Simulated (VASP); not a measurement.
# LiSbSeS with PBE: from relaxation to properties

Wanted: the relaxed cell of LiSbSeS and its properties. The steps: rough relaxation of the start cell, relaxing cell and atoms (PBE), density, ELF and potential (PBE), band structure (PBE), density of states (PBE), field gradients at the nuclei (PBE), volume scan with PBE, fit for PBE and independent-particle dielectric function (PBE). The cell is invented: it takes the structure of a Materials Project entry for AgSbSeS (space group 123 there), with some of its atoms replaced by other elements, volume scaled by an estimate. It may not be a known or stable phase.

Main program and level: VASP 6.6.1; PBE; plane waves and PAW (Sb, Se, S, Li_sv); invented cell.

## 1. The structure

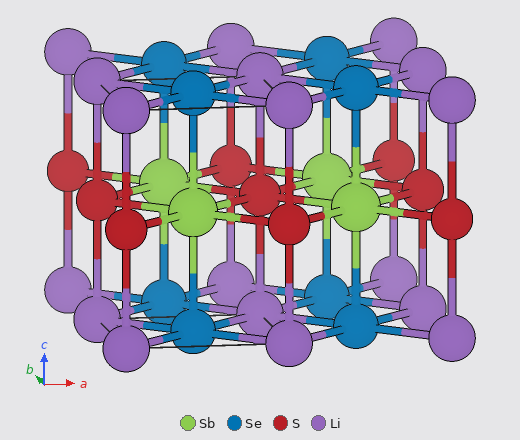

The cell as given, slightly off an axis (antimony green, selenium blue, sulfur red, lithium purple). 2×2×1 cells are drawn. Some periodic images of atoms are drawn too.

## 2. Rough relaxation of the start cell

The start is only an estimate, so a cheap relaxation brings it near a minimum before any careful run. PBE, the usual starting point, adds the gradient of the density.

INCAR

```
SYSTEM = LiSbSeS
PREC = Normal
ENCUT = 650
EDIFF = 1E-05
NELM = 60
ISMEAR = 0
SIGMA = 0.05
LREAL = .FALSE.
ALGO = Fast
GGA = PE
NBANDS = 16
LORBIT = 11
LWAVE = .FALSE.
LCHARG = .FALSE.
KPAR = 2
IBRION = 2
NSW = 40
ISIF = 3
EDIFFG = -0.04
```

POSCAR

```
LiSbSeS
1.0
    3.8504520000      0.0000000000      0.0000000000
    0.0000000000      3.8504520000      0.0000000000
    0.0000000000      0.0000000000      5.6313890000
Sb Se S Li
1 1 1 1
Direct
    0.5000000000      0.5000000000      0.5000000000
    0.5000000000      0.5000000000      0.0000000000
    0.0000000000      0.0000000000      0.5000000000
    0.0000000000      0.0000000000      0.0000000000
```

KPOINTS

```
Automatic mesh
0
Gamma
4 4 3
0 0 0
```

Potentials, in the order of the species: Sb, Se, S and Li_sv (PBE family, release 64).

Run with:

```sh
$ mpirun -np 2 vasp_std
```

The log of the run:

```text
[banner, memory and clock lines left out]
running    2 mpi-ranks, on    1 nodes
 distrk:  each k-point on    1 cores,    2 groups
 distr:  one band on    1 cores,    1 groups

 POSCAR found type information on POSCAR SbSeS Li
 POSCAR found :  4 types and       4 ions
 LDA part: xc-table for (Slater+PW92), standard interpolation
 POSCAR, INCAR and KPOINTS ok, starting setup
 FFT: planning ... GRIDC
 FFT: planning ... GRID_SOFT
 FFT: planning ... GRID
 WAVECAR not read
 entering main loop
       N       E                     dE             d eps       ncg     rms          rms(c)
DAV:   1     0.102894423250E+03    0.10289E+03   -0.85215E+03   384   0.130E+03
DAV:   2    -0.927442428072E+01   -0.11217E+03   -0.10779E+03   536   0.199E+02
DAV:   3    -0.168132951453E+02   -0.75389E+01   -0.75075E+01   560   0.558E+01
DAV:   4    -0.171029818799E+02   -0.28969E+00   -0.28955E+00   576   0.101E+01
DAV:   5    -0.171058131111E+02   -0.28312E-02   -0.28311E-02   544   0.100E+00    0.691E+00
RMM:   6    -0.162105085131E+02    0.89530E+00   -0.98109E-01   385   0.401E+00    0.446E+00
RMM:   7    -0.161348735207E+02    0.75635E-01   -0.51006E-01   406   0.300E+00    0.204E+00
RMM:   8    -0.161314751040E+02    0.33984E-02   -0.95309E-02   413   0.166E+00    0.546E-01
RMM:   9    -0.161208507202E+02    0.10624E-01   -0.19347E-02   424   0.846E-01    0.170E-01
RMM:  10    -0.161213801440E+02   -0.52942E-03   -0.84149E-03   445   0.465E-01    0.125E-01
RMM:  11    -0.161212923196E+02    0.87824E-04   -0.21830E-03   429   0.260E-01    0.527E-02
RMM:  12    -0.161213761214E+02   -0.83802E-04   -0.87866E-04   443   0.142E-01    0.190E-02
RMM:  13    -0.161214152887E+02   -0.39167E-04   -0.35768E-04   393   0.828E-02    0.139E-02
RMM:  14    -0.161214296761E+02   -0.14387E-04   -0.14436E-04   346   0.531E-02    0.833E-03
RMM:  15    -0.161214359481E+02   -0.62720E-05   -0.62011E-05   319   0.377E-02
   1 F= -.16121436E+02 E0= -.16121433E+02  d E =-.161214E+02
 curvature:   0.00 expect dE= 0.000E+00 dE for cont linesearch  0.000E+00
 trial: gam= 0.00000 g(F)=  0.000E+00 g(S)=  0.118E+00 ort = 0.000E+00 (trialstep = 0.100E+01)
 search vector abs. value=  0.118E+00
 bond charge predicted
       N       E                     dE             d eps       ncg     rms          rms(c)
DAV:   1    -0.163078294310E+02   -0.18640E+00   -0.57876E+00   424   0.147E+01    0.209E+00
RMM:   2    -0.162180620496E+02    0.89767E-01   -0.21511E-01   411   0.314E+00    0.105E+00
RMM:   3    -0.161862461087E+02    0.31816E-01   -0.87873E-02   423   0.184E+00    0.284E-01
RMM:   4    -0.161852543064E+02    0.99180E-03   -0.17311E-02   443   0.888E-01    0.168E-01
RMM:   5    -0.161856232785E+02   -0.36897E-03   -0.43324E-03   458   0.424E-01    0.815E-02
RMM:   6    -0.161858269086E+02   -0.20363E-03   -0.18601E-03   471   0.244E-01    0.218E-02
RMM:   7    -0.161859458741E+02   -0.11897E-03   -0.94438E-04   424   0.153E-01    0.161E-02
RMM:   8    -0.161860048404E+02   -0.58966E-04   -0.46655E-04   362   0.104E-01    0.673E-03
RMM:   9    -0.161860376037E+02   -0.32763E-04   -0.25358E-04   356   0.733E-02    0.305E-03
RMM:  10    -0.161860535179E+02   -0.15914E-04   -0.12111E-04   295   0.529E-02    0.150E-03
RMM:  11    -0.161860621657E+02   -0.86478E-05   -0.67213E-05   263   0.425E-02
   2 F= -.16186062E+02 E0= -.16186062E+02  d E =-.646262E-01
[...]
3 F= -.16187330E+02 E0= -.16187330E+02  d E =-.658942E-01
 curvature:  -0.56 expect dE=-0.923E-03 dE for cont linesearch -0.384E-06
 trial: gam= 0.01635 g(F)=  0.187E-65 g(S)=  0.164E-02 ort =-0.284E-03 (trialstep = 0.103E+01)
 search vector abs. value=  0.167E-02
 bond charge predicted
       N       E                     dE             d eps       ncg     rms          rms(c)
DAV:   1    -0.161904801011E+02   -0.31565E-02   -0.77455E-02   416   0.169E+00    0.297E-01
RMM:   2    -0.161884363692E+02    0.20437E-02   -0.38347E-03   418   0.403E-01    0.143E-01
RMM:   3    -0.161879491319E+02    0.48724E-03   -0.18831E-03   431   0.262E-01    0.457E-02
RMM:   4    -0.161879294990E+02    0.19633E-04   -0.29496E-04   443   0.123E-01    0.299E-02
RMM:   5    -0.161879396671E+02   -0.10168E-04   -0.11089E-04   382   0.659E-02    0.138E-02
RMM:   6    -0.161879435985E+02   -0.39314E-05   -0.31780E-05   308   0.411E-02
   4 F= -.16187944E+02 E0= -.16187944E+02  d E =-.613426E-03
 trial-energy change:   -0.000613  1 .order   -0.000593   -0.001693    0.000507
 step:   0.7953(harm=  0.7953)  dis= 0.00000  next Energy=   -16.187982 (dE=-0.651E-03)
 reached required accuracy - stopping structural energy minimisation
```

Run time: 18 s. Hardware: 2 MPI ranks of AMD EPYC 7R43, shared host; peak memory 0.28 GiB; 34 s of CPU time.

Lines that name or quote the potential files are left out of all logs, and their timing lines are given in words.

OUTCAR, selected parts (step 2):

```text
ion  position               nearest neighbor table
   1  0.500  0.500  0.500-   3 2.72   3 2.72   3 2.72   3 2.72   2 2.82   2 2.82
   2  0.500  0.500  0.000-   1 2.82   1 2.82
   3  0.000  0.000  0.500-   1 2.72   1 2.72   1 2.72   1 2.72
   4  0.000  0.000  0.000-

  LATTYP: Found a simple tetragonal cell.
 ALAT       =     3.8504520000
 C/A-ratio  =     1.4625267371

 Subroutine GETGRP returns: Found 16 space group operations
 (whereof 16 operations were pure point group operations)

The static configuration has the point symmetry D_4h.

 Found     12 irreducible k-points:

   k-points           NKPTS =     12   k-points in BZ     NKDIM =     12   number of bands    NBANDS=     16

   dimension x,y,z NGX =    24 NGY =   24 NGZ =   36
   dimension x,y,z NGXF=    48 NGYF=   48 NGZF=   72

   ENCUT  =  650.0 eV  47.77 Ry    6.91 a.u.   8.00  8.00 11.71*2*pi/ulx,y,z

   NELECT =      20.0000    total number of electrons

 k-points in reciprocal lattice and weights: Automatic mesh
   0.00000000  0.00000000  0.00000000       0.021
   0.25000000  0.00000000  0.00000000       0.083
   0.50000000  0.00000000  0.00000000       0.042
   0.25000000  0.25000000  0.00000000       0.083
   0.50000000  0.25000000  0.00000000       0.083
   0.50000000  0.50000000  0.00000000       0.021
   0.00000000  0.00000000  0.33333333       0.042
   0.25000000  0.00000000  0.33333333       0.167
   0.50000000  0.00000000  0.33333333       0.083
   0.25000000  0.25000000  0.33333333       0.167
   0.50000000  0.25000000  0.33333333       0.167
   0.50000000  0.50000000  0.33333333       0.042

 average (electrostatic) potential at core
       1 -88.8560       2 -52.7370       3 -86.8362       4 -59.9173

 E-fermi :   4.4769

 k-point     1 :       0.0000    0.0000    0.0000
  band No.  band energies     occupation
    ...
      6       0.7890      2.00000
      7       0.7890      2.00000
      8       3.2701      2.00000
      9       4.1570      2.00000
     10       4.1570      2.00000
     11       8.0845      0.00000
     12       8.8492      0.00000
     13       9.1424      0.00000
     14       9.1424      0.00000
     15      11.0879      0.00000
    ...

 k-point     2 :       0.2500    0.0000    0.0000
  band No.  band energies     occupation
    ...
      6       1.3284      2.00000
      7       1.7987      2.00000
      8       2.7342      2.00000
      9       3.2563      2.00000
     10       4.1612      2.00000
     11       7.0909      0.00000
     12       7.1310      0.00000
     13       9.4756      0.00000
     14      10.3186      0.00000
     15      10.5122      0.00000
    ...

 k-point     3 :       0.5000    0.0000    0.0000
  band No.  band energies     occupation
    ...
      6       1.7549      2.00000
      7       1.9723      2.00000
      8       2.3612      2.00000
      9       3.5301      2.00000
     10       4.0307      2.00000
     11       5.0369      0.00000
     12       6.0255      0.00000
     13      10.1805      0.00000
     14      10.3150      0.00000
     15      11.1014      0.00000
    ...

  Total        0.0118862      0.0118862      0.1097233      0.0000000     -0.0000000      0.0000000
  in kB        0.2212868      0.2212868      2.0427382      0.0000000     -0.0000000      0.0000000
  external PRESSURE =       0.8284372 kB  Pullay stress =       0.0000000 kB

  energy-cutoff  :      650.00
  volume of cell :       86.06
      direct lattice vectors                 reciprocal lattice vectors
     3.954860083 -0.000000000 -0.000000000     0.252853446  0.000000000  0.000000000
     0.000000000  3.954860083 -0.000000000     0.000000000  0.252853446  0.000000000
    -0.000000000 -0.000000000  5.502174245     0.000000000  0.000000000  0.181746334

 POSITION                                       TOTAL-FORCE (eV/Angst)
 -----------------------------------------------------------------------------------
      1.97743      1.97743      2.75109        -0.000000     -0.000000      0.000000
      1.97743      1.97743     -0.00000         0.000000      0.000000      0.000000
     -0.00000     -0.00000      2.75109         0.000000      0.000000      0.000000
     -0.00000     -0.00000      5.50217        -0.000000     -0.000000      0.000000
 -----------------------------------------------------------------------------------
    total drift:                               -0.000000     -0.000000      0.000000

  FREE ENERGIE OF THE ION-ELECTRON SYSTEM (eV)
  ---------------------------------------------------
  free  energy   TOTEN  =       -16.1879435985 eV

  energy  without entropy=      -16.1879434446  energy(sigma->0) =      -16.18794352

 reached required accuracy - stopping structural energy minimisation

 total charge
# of ion       s       p       d       tot
------------------------------------------
    1        1.300   0.892   0.064   2.256
    2        1.470   2.351   0.021   3.843
    3        1.353   2.326   0.000   3.679
    4        2.008   0.037   0.000   2.045
--------------------------------------------------
tot          6.131   5.606   0.085  11.822

[... 3 further parts left out ...]
```

The gap is read on the k-mesh alone, so it is an upper bound where the band edges lie off the mesh. This relaxation is a rough one on cheap settings, only to bring the start near its minimum. The run keeps the 16 symmetry operations of its start, so it cannot find a distortion of lower symmetry.

The steps of the relaxation:

| step | energy less that of the first step (eV) | largest force (eV/Å) | pressure (GPa) | volume (Å³) |
| --- | --- | --- | --- | --- |
| 1 | 0.0000 | 0.0000 | 1.71 | 83.49 |
| 2 | -0.0646 | 0.0000 | -0.12 | 86.17 |
| 3 | -0.0659 | 0.0000 | -0.35 | 86.62 |
| 4 | -0.0665 | 0.0000 | 0.08 | 86.06 |

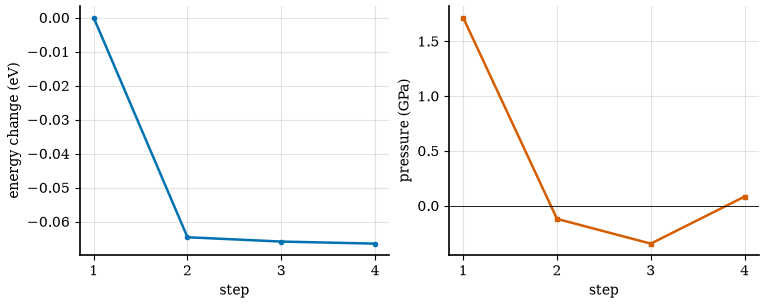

Energy and pressure along the relaxation.

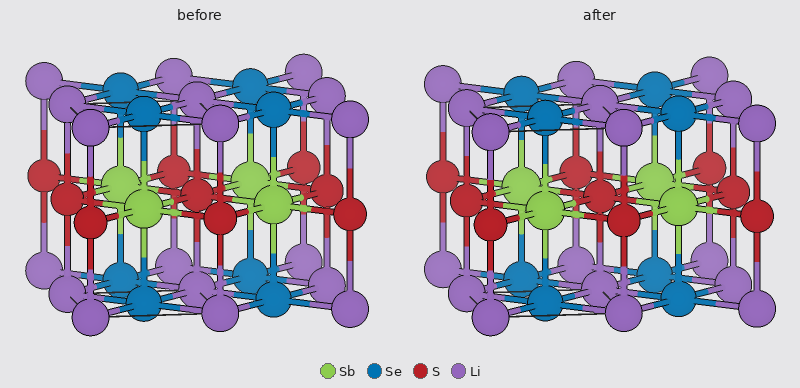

The structure before and after the relaxation, drawn at the same scale.

| conventional cell, symmetrised | before | after | change |
| --- | --- | --- | --- |
| a (Å) | 3.850 | 3.955 | +2.7 % |
| b (Å) | 3.850 | 3.955 | +2.7 % |
| c (Å) | 5.631 | 5.502 | -2.3 % |
| volume (Å³/atom) | 20.87 | 21.51 | +3.1 % |

Final coordinates:

```
Sb Se S Li
1.0
     3.95486    0.00000    0.00000
     0.00000    3.95486    0.00000
     0.00000    0.00000    5.50217
Sb Se S Li
1 1 1 1
Cartesian
  1.9774 1.9774 2.7511
  1.9774 1.9774 0.0000
  0.0000 0.0000 2.7511
  0.0000 0.0000 0.0000
```

A gap read on the k-mesh alone can miss the band edges.

This step gave:

```yaml
electrons: 20
bands: 16
irreducible_k_points: 12
symmetry_operations: 16
free_energy_toten: -16.19 eV
fermi_energy: 4.477 eV
pressure: 0.08284 GPa
metallic: no
valence_top_at_k: 0.5, 0, 0.3333
conduction_bottom_at_k: 0.5, 0, 0.3333
least_direct_gap_at_k: 0.5, 0, 0.3333
scf_cycles_over_all_ionic_steps: 38
gap_on_the_k_mesh: 0.3213 eV
least_direct_gap_on_the_k_mesh: 0.3213 eV
```

It ends with forces that vanish by symmetry and a pressure of 0.08 GPa.

[end of part 1 of 5]

[Lines on the potential files, build, host, timing and source positions are cut from VASP's logs without a mark.]

[Logs are printed without paths, hosts, clocks, repeated set-up lines and the standing remarks that a program may print on its own settings, such as how far it seeks lower states.]

[Hosts, paths, dates, database ids (printed as entryN), source tags and the programs' standing remarks are cut or masked in the printed files.]

[A measured line is paired with the nearest computed mode of its activity, which favours agreement.]

[In band tables of VASP the shares of atoms and orbitals are scaled to a sum of 1 inside the atoms' spheres.]
